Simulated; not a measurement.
# Geometry relaxation, with input and output: Ta12O (part 1 of 2)

- system: Ta12O (slab, 13 atoms in the cell)
- method: DFT PBE, scalar-relativistic, plane waves, PAW, PAW set soft_1, no spin polarisation

The structure derives from an entry of the Crystallography Open Database. The input holds or restrains some coordinates. Forces given for the steps count only the free coordinates. Figures and captions count atoms from 1; the log counts them from 0 in places.

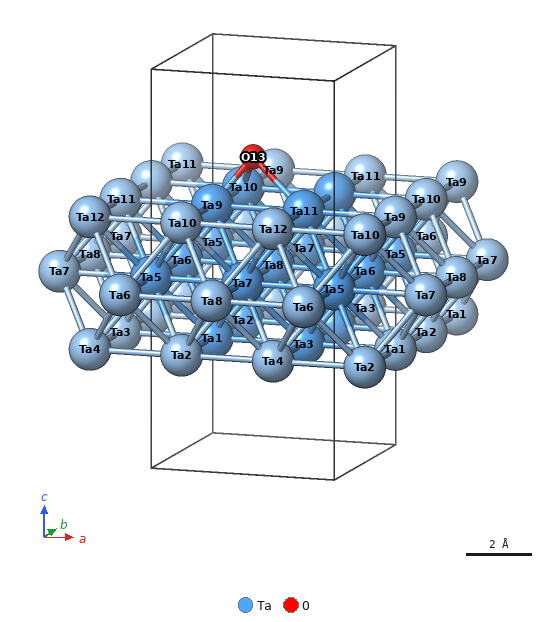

*The starting structure (ball-and-stick view of the cell of the calculation, with the vacuum cut short, seen slightly off an axis; neighbours outside the cell are drawn fainter; atoms are numbered from 1 in the order of the input). An atom can appear more than once, as a periodic image.*

### Input
```yaml
crystal:
  lattice:
    - [5.9723607044, 0.0, 0.0]
    - [0.0, 5.9723607044, 0.0]
    - [0.0, 0.0, 19.675382753]
  atoms:
    - { symbol: Ta, position: [0.25, 0.25, 0.2032997299] }
    - { symbol: Ta, position: [0.25, 0.75, 0.2032997299] }
    - { symbol: Ta, position: [0.75, 0.25, 0.2032997299] }
    - { symbol: Ta, position: [0.75, 0.75, 0.2032997299] }
    - { symbol: Ta, position: [0.0, 0.0, 0.3094166865] }
    - { symbol: Ta, position: [0.0, 0.5, 0.3094166865] }
    - { symbol: Ta, position: [0.5, 0.0, 0.3094166865] }
    - { symbol: Ta, position: [0.5, 0.5, 0.3094166865] }
    - { symbol: Ta, position: [0.25, 0.25, 0.4155132764] }
    - { symbol: Ta, position: [0.25, 0.75, 0.4155132764] }
    - { symbol: Ta, position: [0.75, 0.25, 0.4155132764] }
    - { symbol: Ta, position: [0.75, 0.75, 0.4155132764] }
    - { symbol: O, position: [0.4166666667, 0.4166666667, 0.4866681819] }
basis:
  ecutwfc: 420
kpoints:
  mp_grid: { grid: [5, 5, 1] }
hamiltonian:
  xc: pbe
  pseudopotentials: { kind: paw, paw: { folder: soft_1 } }
scf:
  occupations: { method: gaussian, width: 0.1 }
output:
  forces: true
  eigenvalues: true
relax:
  adjacent_minimum: "off"
  f_tol: 0.025
  max_steps: 16
  constraints:
    - { sites: [0, 1, 2, 3, 4, 5, 6, 7, 8, 9, 10, 11] }
    - { sites: [12], fix: xy }
efield:
  axis: 3
  dipole_correction: true
  ramp_width: 0.04
```

Launched with:
```bash
dft run input.yaml --threads 4 --pin off --max-ram 12288MiB --backend cpu --events-out ev --progress --plain --runs-dir out
```

### What the program printed
```
Engine: dft, x86_64-unknown-linux-gnu
Pseudopotentials: kind: paw
Pseudopotential: Ta, paw, valence charge 13, recommended cutoff 420 eV (normal), [file]
Pseudopotential: O, paw, valence charge 6, recommended cutoff 420 eV (normal), [file]
Functional definition: PBE
  parameter kappa = 0.804
  parameter beta = 0.06672455060314922
  exchange = pbe_x(kappa = kappa, mu = beta*pi^2/3)
  correlation = pbe_c(beta = beta)
Crystal: 13 atoms, lattice volume = 701.803 Å³
Basis set: ecut = 420 eV, 13665 PW (Γ), exchange–correlation on 80×80×270 points (8 copies of the dense FFT grid, shifted against one another)
Bands: 98, of which v1, the nominal top of the filled ones, is band 81 counted from 1 (80 counted from 0)
Symmetry: 2 space group operations
Space group: Cm (ITA 8), of the structure as read, at distance tolerance 8.9e-5 Å
k-points: 9 of 25 (time reversal used)
Non-local potential: Ta, projectors of the file, l = 0: 3, l = 1: 2, l = 2: 2, l = 3: 1
Non-local potential: O, projectors of the file, l = 0: 2, l = 1: 2, l = 2: 1
PAW form: soft (Blöchl's): semilocal exchange-correlation on the pseudo side does not see the compensation charge
PAW one-centre angular grid: Ta, 590 points (default); XC on 64 Gauss nodes
PAW one-centre angular grid: O, 110 points (default); XC on 64 Gauss nodes
Initial density: superposition of atomic densities (neutral atoms: chi_scale 0, normalization atom)
Initial wavefunctions: pseudopotential atomic-orbital guess
Functional: x = pbe(κ = 0.804, μ = 0.2195149727645171), c = pbe(β = 0.06672455060314922)
SCF iter   1: F=—  HF=-119764.068900 eV  |F-HF|=—  |Δ(HF+E_count)|=         —  Δρ=4.94e-2  dr2=9.36e1  ethr=3.10e-3  p=0.000 e·Å  D=7.62e-7 V/Å  ΔV_dip=-0.00 eV  dr2_dipole=1.92e0  V_vac-E_F(+/−)=6.56/6.56 eV  ⟨swp⟩=10.3  Hψ=4353  notcnv=0
efield: sawtooth ramp at fractional position 0.8250 (placed from the atoms, in the widest stretch of the axis that holds none; the zero of the levels goes with the place), width 0.0400; the density the first Hamiltonian is built on has a dipole p = 0.000 e·Å; the dipole correction subtracts the counter field D = 7.62e-7 V/Å, which shifts the + side's vacuum level by -0.00 eV against the − side's; the planar-averaged density in the ramp window peaks in size at 3.7e-6 e/Å³
preconditioner: auto → LDOS  [metal: Δε(μ)=0.025 eV  Ē_g=4.069 eV  σ=0.100 eV  W_gap=0.14  n_scr=104 (ndim 8)  ℏωp=11.2 eV  f_vac=0.555  D(μ)=19.16/eV (n_scr^D=128)  β→1.0]
SCF iter   2: F=—  HF=-119759.203983 eV  |F-HF|=—  |Δ(HF+E_count)|=    4.86e0  Δρ=7.38e-2  dr2=5.08e1  ethr=3.10e-3  p=-0.097 e·Å  D=-2.50e-2 V/Å  ΔV_dip=0.49 eV  dr2_dipole=3.06e0  V_vac-E_F(+/−)=4.33/3.84 eV  ⟨swp⟩=4.1  Hψ=2249  notcnv=0  defer=55
SCF iter   3: F=—  HF=-119753.682085 eV  |F-HF|=—  |Δ(HF+E_count)|=    5.52e0  Δρ=1.38e-2  dr2=1.42e0  ethr=3.10e-3  p=-0.070 e·Å  D=-1.79e-2 V/Å  ΔV_dip=0.35 eV  dr2_dipole=3.23e-3  V_vac-E_F(+/−)=5.17/4.82 eV  ⟨swp⟩=3.3  Hψ=2049  notcnv=0  defer=56
SCF iter   4: F=—  HF=-119753.587810 eV  |F-HF|=—  |Δ(HF+E_count)|=   9.43e-2  Δρ=2.98e-3  dr2=9.34e-2  ethr=8.78e-4  p=-0.060 e·Å  D=-1.55e-2 V/Å  ΔV_dip=0.31 eV  dr2_dipole=1.52e-4  V_vac-E_F(+/−)=4.95/4.64 eV  ⟨swp⟩=2.2  Hψ=1351  notcnv=0  defer=54
SCF iter   5: F=—  HF=-119753.599601 eV  |F-HF|=—  |Δ(HF+E_count)|=   1.18e-2  Δρ=8.04e-4  dr2=5.24e-3  ethr=5.76e-5  p=-0.068 e·Å  D=-1.76e-2 V/Å  ΔV_dip=0.35 eV  dr2_dipole=1.02e-3  V_vac-E_F(+/−)=4.90/4.55 eV  ⟨swp⟩=2.0  Hψ=1176  notcnv=0  defer=54
SCF iter   6: F=—  HF=-119753.601301 eV  |F-HF|=—  |Δ(HF+E_count)|=   1.70e-3  Δρ=2.39e-4  dr2=7.47e-4  ethr=3.23e-6  p=-0.065 e·Å  D=-1.67e-2 V/Å  ΔV_dip=0.33 eV  dr2_dipole=1.73e-4  V_vac-E_F(+/−)=4.88/4.55 eV  ⟨swp⟩=2.4  Hψ=1551  notcnv=0  defer=54
SCF iter   7: F=—  HF=-119753.601482 eV  |F-HF|=—  |Δ(HF+E_count)|=   1.81e-4  Δρ=7.54e-5  dr2=1.18e-4  ethr=4.61e-7  p=-0.064 e·Å  D=-1.64e-2 V/Å  ΔV_dip=0.32 eV  dr2_dipole=3.02e-5  V_vac-E_F(+/−)=4.87/4.54 eV  ⟨swp⟩=2.7  Hψ=1565  notcnv=0  defer=54
SCF iter   8: F=-119753.601495 eV  HF=-119753.601496 eV  |F-HF|=5.17e-7  |Δ(HF+E_count)|=   1.38e-5  Δρ=2.78e-5  dr2=8.74e-6  ethr=9.65e-9  p=-0.063 e·Å  D=-1.61e-2 V/Å  ΔV_dip=0.32 eV  dr2_dipole=2.04e-7  V_vac-E_F(+/−)=4.86/4.54 eV  ⟨swp⟩=17.7  Hψ=5119  notcnv=0
SCF 1 converged in 8 iterations: F = -119753.601495 eV  dr2 = 8.74e-6
  greatest PAW one-centre occupation: 0.999 electrons in one spin orbital (limit 2), on the Ta atom at site 4 (counted from 0), in its partial waves of l = 0
relax step   1: F+E_penalty+E_count = -119753.60149547 eV  Δ(F+E_penalty+E_count) = +0.000e0 eV  max|allowed force component| = 2.029e0 eV/Å  Δτ_max = 0.0000 Å  (8 SCF iters, dr2 threshold 1.56e-5 eV, accepted)
Initial density: handed on by an earlier stage of this run
Initial wavefunctions: those handed on with the density
iter 1 solved again at ethr=8.14e-5 eV; its pass at ethr=3.10e-3 eV (dr2=1.32e-1 eV) is discarded
SCF iter   1: F=—  HF=-119753.827337 eV  |F-HF|=—  |Δ(HF+E_count)|=         —  Δρ=4.31e-3  dr2=1.30e-1  ethr=8.14e-5  p=-0.063 e·Å  D=-1.61e-2 V/Å  ΔV_dip=0.32 eV  dr2_dipole=2.39e-2  V_vac-E_F(+/−)=4.85/4.53 eV  ⟨swp⟩=2.0  Hψ=2808  notcnv=0  defer=53
efield: sawtooth ramp at fractional position 0.8250 (handed on by an earlier solve), width 0.0400; the density the first Hamiltonian is built on has a dipole p = -0.063 e·Å; the dipole correction subtracts the counter field D = -1.61e-2 V/Å, which shifts the + side's vacuum level by +0.32 eV against the − side's; the planar-averaged density in the ramp window peaks in size at 5.5e-6 e/Å³
preconditioner: auto → LDOS  [metal: Δε(μ)=0.020 eV  Ē_g=3.455 eV  σ=0.100 eV  W_gap=0.11  n_scr=104 (ndim 8)  ℏωp=11.2 eV  f_vac=0.562  D(μ)=15.41/eV (n_scr^D=92)  β→1.0]
SCF iter   2: F=—  HF=-119753.793471 eV  |F-HF|=—  |Δ(HF+E_count)|=   3.39e-2  Δρ=2.08e-3  dr2=2.68e-2  ethr=8.01e-5  p=-0.011 e·Å  D=-2.81e-3 V/Å  ΔV_dip=0.06 eV  dr2_dipole=6.10e-5  V_vac-E_F(+/−)=4.60/4.55 eV  ⟨swp⟩=3.0  Hψ=1265  notcnv=0  defer=53
SCF iter   3: F=—  HF=-119753.788291 eV  |F-HF|=—  |Δ(HF+E_count)|=   5.18e-3  Δρ=4.71e-4  dr2=1.46e-3  ethr=1.65e-5  p=-0.016 e·Å  D=-4.14e-3 V/Å  ΔV_dip=0.08 eV  dr2_dipole=1.42e-7  V_vac-E_F(+/−)=4.63/4.55 eV  ⟨swp⟩=3.0  Hψ=1563  notcnv=0  defer=54
SCF iter   4: F=—  HF=-119753.788515 eV  |F-HF|=—  |Δ(HF+E_count)|=   2.24e-4  Δρ=1.15e-4  dr2=2.22e-4  ethr=9.02e-7  p=-0.012 e·Å  D=-3.18e-3 V/Å  ΔV_dip=0.06 eV  dr2_dipole=1.92e-5  V_vac-E_F(+/−)=4.61/4.55 eV  ⟨swp⟩=3.0  Hψ=1761  notcnv=0  defer=54
SCF iter   5: F=-119753.788553 eV  HF=-119753.788567 eV  |F-HF|=1.37e-5  |Δ(HF+E_count)|=   5.14e-5  Δρ=5.10e-5  dr2=3.57e-5  ethr=6.17e-8  p=-0.012 e·Å  D=-2.97e-3 V/Å  ΔV_dip=0.06 eV  dr2_dipole=1.02e-6  V_vac-E_F(+/−)=4.61/4.55 eV  ⟨swp⟩=14.0  Hψ=4576  notcnv=0
SCF 2 converged in 5 iterations: F = -119753.788553 eV  dr2 = 3.57e-5
relax step   2: F+E_penalty+E_count = -119753.78855293 eV  Δ(F+E_penalty+E_count) = -1.871e-1 eV  max|allowed force component| = 1.302e-1 eV/Å  Δτ_max = 0.1651 Å  (5 SCF iters, dr2 threshold 1.00e-4 eV, accepted)
SCF iter   1: F=—  HF=-119753.789345 eV  |F-HF|=—  |Δ(HF+E_count)|=         —  Δρ=2.66e-4  dr2=6.00e-4  ethr=2.90e-6  p=-0.012 e·Å  D=-2.97e-3 V/Å  ΔV_dip=0.06 eV  dr2_dipole=9.99e-5  V_vac-E_F(+/−)=4.61/4.55 eV  ⟨swp⟩=2.9  Hψ=1726  notcnv=0  defer=1
efield: sawtooth ramp at fractional position 0.8250 (handed on by an earlier solve), width 0.0400; the density the first Hamiltonian is built on has a dipole p = -0.012 e·Å; the dipole correction subtracts the counter field D = -2.97e-3 V/Å, which shifts the + side's vacuum level by +0.06 eV against the − side's; the planar-averaged density in the ramp window peaks in size at 5.4e-6 e/Å³
preconditioner: auto → LDOS  [metal: Δε(μ)=0.016 eV  Ē_g=3.460 eV  σ=0.100 eV  W_gap=0.09  n_scr=104 (ndim 8)  ℏωp=11.2 eV  f_vac=0.562  D(μ)=15.14/eV (n_scr^D=92)  β→1.0]
SCF iter   2: F=—  HF=-119753.789208 eV  |F-HF|=—  |Δ(HF+E_count)|=   1.36e-4  Δρ=1.21e-4  dr2=1.25e-4  ethr=3.71e-7  p=-0.008 e·Å  D=-2.18e-3 V/Å  ΔV_dip=0.04 eV  dr2_dipole=3.48e-6  V_vac-E_F(+/−)=4.59/4.55 eV  ⟨swp⟩=3.0  Hψ=1603  notcnv=0  defer=1
SCF iter   3: F=—  HF=-119753.789201 eV  |F-HF|=—  |Δ(HF+E_count)|=   6.94e-6  Δρ=3.69e-5  dr2=1.43e-5  ethr=7.73e-8  p=-0.009 e·Å  D=-2.25e-3 V/Å  ΔV_dip=0.04 eV  dr2_dipole=2.28e-8  V_vac-E_F(+/−)=4.59/4.55 eV  ⟨swp⟩=3.0  Hψ=1608  notcnv=0  defer=1
SCF iter   4: F=—  HF=-119753.789209 eV  |F-HF|=—  |Δ(HF+E_count)|=   7.28e-6  Δρ=1.04e-5  dr2=2.11e-6  ethr=8.83e-9  p=-0.008 e·Å  D=-2.18e-3 V/Å  ΔV_dip=0.04 eV  dr2_dipole=2.47e-7  V_vac-E_F(+/−)=4.59/4.55 eV  ⟨swp⟩=3.0  Hψ=1659  notcnv=0  defer=1
SCF iter   5: F=-119753.789210 eV  HF=-119753.789210 eV  |F-HF|=5.78e-9  |Δ(HF+E_count)|=   1.26e-6  Δρ=4.95e-6  dr2=2.96e-7  ethr=6.54e-10  p=-0.008 e·Å  D=-2.17e-3 V/Å  ΔV_dip=0.04 eV  dr2_dipole=2.03e-8  V_vac-E_F(+/−)=4.59/4.55 eV  ⟨swp⟩=11.2  Hψ=3602  notcnv=0
SCF 3 converged in 5 iterations: F = -119753.789210 eV  dr2 = 2.96e-7
relax step   3: F+E_penalty+E_count = -119753.78921003 eV  Δ(F+E_penalty+E_count) = -6.571e-4 eV  max|allowed force component| = 4.068e-3 eV/Å  Δτ_max = 0.0099 Å  (5 SCF iters, dr2 threshold 1.06e-6 eV, accepted)
iter 1 solved again at ethr=1.86e-10 eV; its pass at ethr=3.10e-3 eV (dr2=3.02e-7 eV) is discarded
SCF iter   1: F=—  HF=-119753.788955 eV  |F-HF|=—  |Δ(HF+E_count)|=         —  Δρ=5.02e-6  dr2=3.01e-7  ethr=1.86e-10  p=-0.008 e·Å  D=-2.17e-3 V/Å  ΔV_dip=0.04 eV  dr2_dipole=2.01e-8  V_vac-E_F(+/−)=4.59/4.55 eV  ⟨swp⟩=1.4  Hψ=2114  notcnv=0
efield: sawtooth ramp at fractional position 0.8250 (handed on by an earlier solve), width 0.0400; the density the first Hamiltonian is built on has a dipole p = -0.008 e·Å; the dipole correction subtracts the counter field D = -2.17e-3 V/Å, which shifts the + side's vacuum level by +0.04 eV against the − side's; the planar-averaged density in the ramp window peaks in size at 5.4e-6 e/Å³
preconditioner: auto → LDOS  [metal: Δε(μ)=0.016 eV  Ē_g=3.461 eV  σ=0.100 eV  W_gap=0.09  n_scr=104 (ndim 8)  ℏωp=11.2 eV  f_vac=0.562  D(μ)=15.13/eV (n_scr^D=92)  β→1.0]
SCF iter   2: F=—  HF=-119753.789210 eV  |F-HF|=—  |Δ(HF+E_count)|=   2.55e-4  Δρ=2.67e-6  dr2=8.10e-8  ethr=6.17e-11  p=-0.008 e·Å  D=-2.17e-3 V/Å  ΔV_dip=0.04 eV  dr2_dipole=1.02e-8  V_vac-E_F(+/−)=4.59/4.55 eV  ⟨swp⟩=4.0  Hψ=3288  notcnv=0
SCF iter   3: F=-119753.789210 eV  HF=-119753.789210 eV  |F-HF|=2.87e-9  |Δ(HF+E_count)|=   5.88e-8  Δρ=9.46e-7  dr2=1.47e-8  ethr=5.00e-11  p=-0.008 e·Å  D=-2.17e-3 V/Å  ΔV_dip=0.04 eV  dr2_dipole=1.24e-9  V_vac-E_F(+/−)=4.59/4.55 eV  ⟨swp⟩=3.0  Hψ=3046  notcnv=0
SCF 4 converged in 3 iterations: F = -119753.789210 eV  dr2 = 1.47e-8
relax step   4: F+E_penalty+E_count = -119753.78921023 eV  Δ(F+E_penalty+E_count) = -1.948e-7 eV  max|allowed force component| = 3.920e-3 eV/Å  Δτ_max = 0.0000 Å  (3 SCF iters, accepted)
```

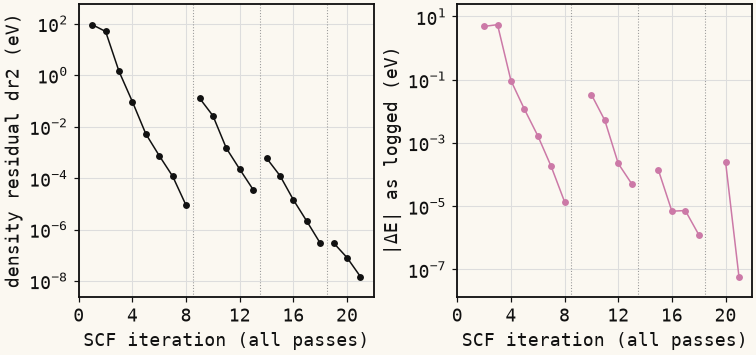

*Convergence of the self-consistent field: density residual dr2 and size of the energy change against the SCF iteration. The dotted lines part the SCF passes of the relaxation: geometry steps, rejected trials and re-solves on a re-selected basis.*

The passes take 8, 5, 5 and 3 iterations.

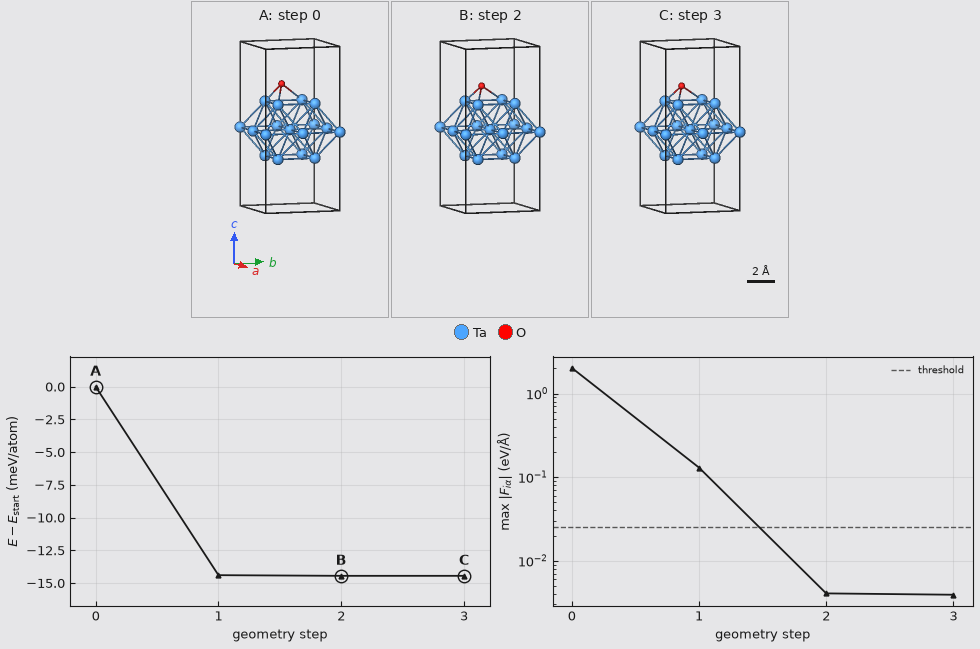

*Frames of the restrained relaxation (ball-and-stick view of the cell of the calculation, with the vacuum cut short, seen slightly off an axis) above the curves, on which the letters mark them (the first geometry is step 0 here and step 1 in the log).*

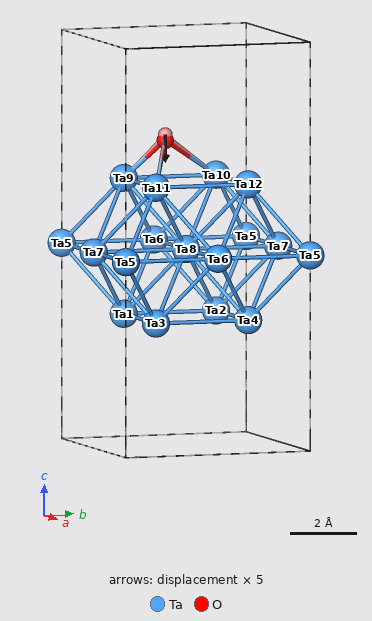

*Start (faint) and end (solid) with the displacements as black arrows, magnified 5 times (ball-and-stick view of the cell of the calculation, with the vacuum cut short, seen slightly off an axis).*

The largest move is that of O13, 0.18 Å. Ta stays in place. The cell doesn't change. Distances before and after: Ta9–O13 1.985 → 1.866 Å, Ta10–O13 2.629 → 2.541 Å. Among the angles that change: Ta10–O13–Ta11 106.8° → 112.4°, Ta9–O13–Ta10 79.3° → 83.8°. Over 3 geometry steps the energy falls by 14.4 meV per atom. Largest force component: 2 eV/Å at the start, 0.0039 eV/Å at the end. (Atoms are counted from 1 in the order of the input.)

Run time: a run of the PBE relaxation behind this (13 atoms in its input) took 30 s on 4 threads of Intel Xeon 6975P-C (Granite Rapids), with a peak memory of 1.8 GiB. The host was shared, and the program was a development build.
